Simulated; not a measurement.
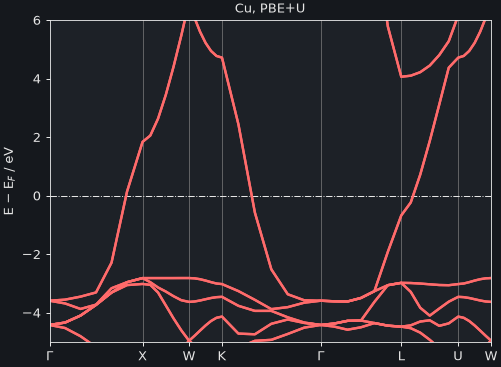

Band structure. Energies are counted from the Fermi level. The path runs straight from each named point to the next. The path has few k points, so lines between them are rough.

**Which Bravais lattice do the labels of the path belong to?**

A face-centred cubic lattice: the path Γ–X–W–K–Γ–L–U–W runs through the special points of its Brillouin zone.

This input was run:

```yaml
crystal:
  lattice:
    - [0.0, 1.8075, 1.8075]
    - [1.8075, 0.0, 1.8075]
    - [1.8075, 1.8075, 0.0]
  atoms:
    - { symbol: Cu, position: [0.0, 0.0, 0.0], spin: 0.08, spin_axis: [-0.012576, 0.993495, -0.113183] }
kpoints:
  mp_grid: { grid: [10, 10, 10] }
  band_path:
    path:
      - [0.0, 0.0, 0.0]
      - [0.5, 0.0, 0.5]
      - [0.5, 0.25, 0.75]
      - [0.375, 0.375, 0.75]
      - [0.0, 0.0, 0.0]
      - [0.5, 0.5, 0.5]
      - [0.625, 0.25, 0.625]
      - [0.5, 0.25, 0.75]
    npoints: 6
scf:
  occupations: { method: fermi_dirac, width: 0.01 }
hamiltonian:
  xc: pbe
  pseudopotentials: { kind: all_electron, lapw: { basis_error: 0.001 } }
  hubbard:
    sites: [{ species: Cu, l: d, u_eff: 4.5 }]
    double_counting: fll
    projectors: ortho-atomic
magnetization:
  noncollinear: true
output:
  forces: true
  stress: true
  eigenvalues: true
```

System: fcc Cu, space group Fm-3m (No. 225), 1 atom in the primitive cell.

Level of theory: PBE, Cu d U = 4.5 eV, all-electron LAPW, non-collinear spin, random start that ends with little or no moment, no spin-orbit coupling, 10×10×10 k mesh, Fermi-Dirac smearing of 0.01 eV.

**Is there a gap at the Fermi level?**

A metal: bands cross the Fermi level along this path.

U is the effective U less J, on atomic orbitals that reach past the spheres. The k mesh is thin for a metal, so its Fermi level is uncertain by some hundredths of an eV. The cell is at 4 GPa in this functional. Bands are joined in order of energy, so crossings between the computed points show as kinks or gaps.

Time and hardware: the PBE+U band structure behind this took 3.8 min of wall time on one thread of Arm Neoverse V2, with a peak memory of 1.2 GiB. Command: `dft run input.yaml --threads 1 --pin off --max-ram 2560MiB --backend cpu --events-out ev --progress --plain --runs-dir out`. The host was shared, and the program was a development build.
